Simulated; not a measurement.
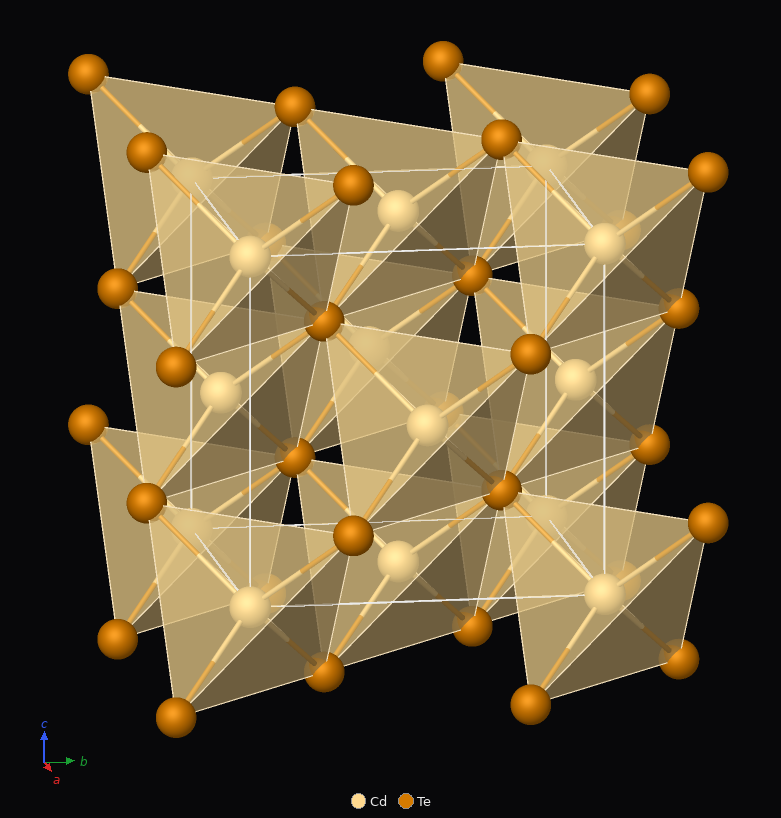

The image is a polyhedral drawing of a crystal, viewed from a general direction. The wireframe shows the conventional unit cell. A few atoms beyond the faces are included. Cell: a = 6.619 Å, b = 6.619 Å, c = 6.619 Å, α = 90.00°, β = 90.00°, γ = 90.00°.

Characterise what is shown.

- This is CdTe.
- Its lattice is face-centred cubic, its space group F-43m (No. 216).
- This arrangement goes by the name zinc blende (sphalerite type).
- It has 8 atoms to the cell (4 Cd, 4 Te).
- The polyhedra are CdTe4 tetrahedra; they share corners.
- Cd is linked to four Te in a tetrahedral arrangement at about 2.9 Å. Around each Te lie four Cd in a tetrahedral arrangement at about 2.9 Å.
- The bonds build a three-dimensional framework.

Provenance: a structure listed in the Materials Project. Earlier steps of the study may have refined or changed the cell and positions. The program was used for an electronic-structure calculation on it.

Time and hardware: the PBE phonon run behind this took 11 s (wall time) on 8 threads of Intel Xeon 6975P-C (Granite Rapids), with a peak memory of 0.96 GiB. The host was shared with other jobs. The program was a development build.
